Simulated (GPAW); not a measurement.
# BN: the dielectric function

Qingsongite (BN), cubic, space group F4̄3m (No. 216), a = 3.615 Å. The response was computed with LDA in GPAW, with local fields in the random-phase approximation (RPA), on a mesh of 24 × 24 × 24 k-points, with Lorentzian lines of 0.20 eV full width, widened afterwards by a Gaussian of 0.38 eV to dampen the ripples of the k-mesh.

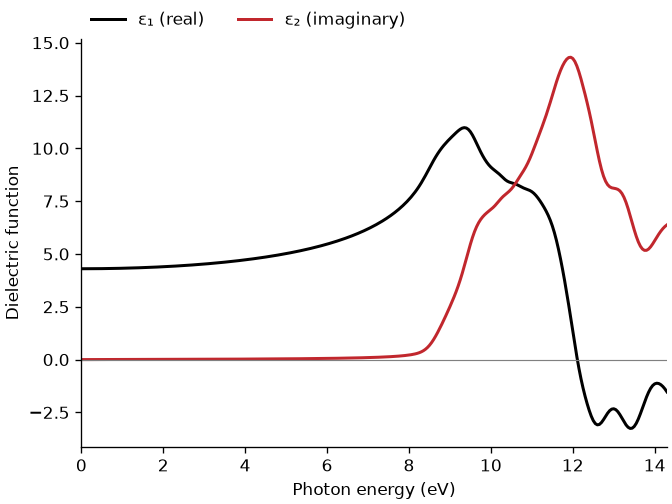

**What refractive index does the plot give for light well below the gap?** √4.30 = 2.07.

**At which photon energy is ε₂ largest?** At 12.0 eV.

Weak waves in the curves can still stem from the k-mesh. The attraction between electron and hole is left out; it would move strength to lower energies. The smallest gap of all, 4.21 eV on the mesh, is indirect; the weak absorption that sets in there needs phonons and is missing here. LDA as a rule gives too small gaps, so direct absorption probably starts at a higher energy in the real crystal.

Measured cost of this study's runs, whether or not they are used above (GPAW, LDA, BN, 2 atoms, cutoff 450 eV), all on 1 thread of AMD EPYC 7R43 (Zen 3), shared host:

| run | k-mesh | local-field cutoff | wall time |
| --- | --- | --- | --- |
| SCF | 11×11×11 | – | 4 s |
| states at fixed density | 24×24×24 | – | 29 s |
| dielectric function | 24×24×24 | 60 eV | 5.1 s |

Each time is that of one step. Some steps read the files of earlier runs, which need not all be listed here.
